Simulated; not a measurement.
# Band structure of ZnS

ZnS (space group F4̄3m, No. 216), a = 5.297 Å. The bands below were taken from an LDA calculation with spin–orbit coupling by the program (a plane-wave cutoff of 420 eV and 10 × 10 × 10 k-points). Zero is the top of the valence band.

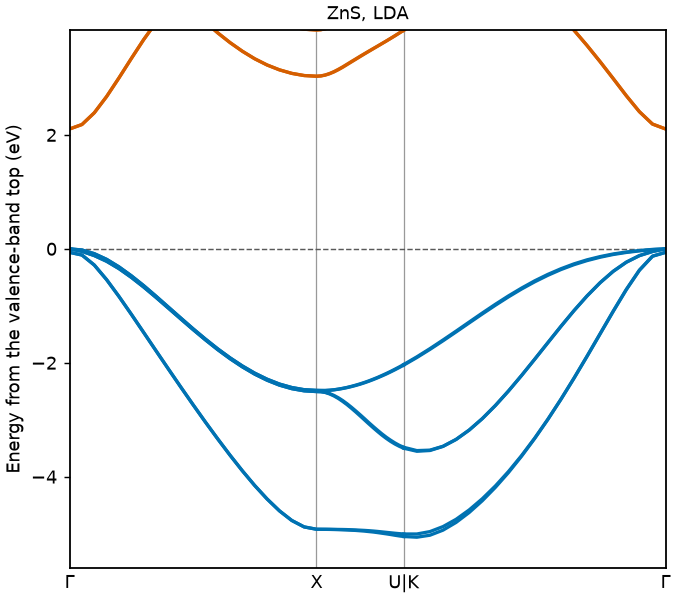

Both band edges lie at Γ on this path. The gap is 2.10 eV and direct on this path, to within 0.01 eV. Gaps from LDA tend to fall short of measured ones, often by a third or more.

Cost of the run (SCF and bands, LDA, spin-orbit, ZnS, 2 atoms, k-mesh 10×10×10, cutoff 420 eV): 2.9 s of wall time on 4 threads of Intel Xeon 6975P-C (Granite Rapids), shared host.
